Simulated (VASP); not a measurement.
# Bands of Sr₂TaGaO₆ along high-symmetry lines, by element

Sr₂TaGaO₆, tetragonal, space group I4/m (No. 87), a = 5.575 Å and c = 7.895 Å. A TPSS calculation by VASP (4 × 4 × 4 k-points). The size of the dots shows how much of each state lies on each element, as shares of the weight projected on atoms.

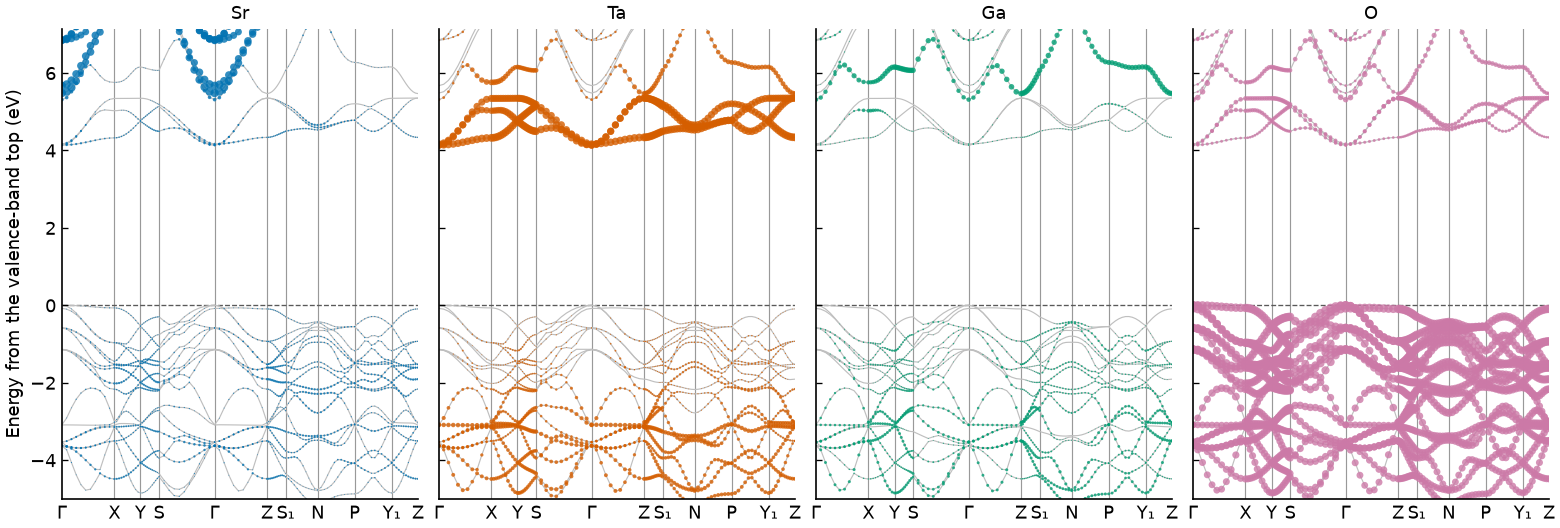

At the valence-band top, at Γ, nearly all of the weight lies on O. At the conduction-band bottom, at Γ, 75 % of the weight lies on Ta, 15 % on O, 8 % on Sr and 2 % on Ga. Both band edges lie at Γ on this path. The smallest gap on the path, 4.14 eV, is a vertical one to within 0.01 eV. Spin–orbit coupling is left out; with Ta in the crystal it would split and shift some of these bands, gaps included.

The run (VASP, SCF and bands, TPSS, Sr2TaGaO6, 10 atoms, k-mesh 4×4×4, cutoff 520 eV) took 4.5 min on 8 MPI ranks of Intel Xeon 6975P-C (Granite Rapids), shared host.
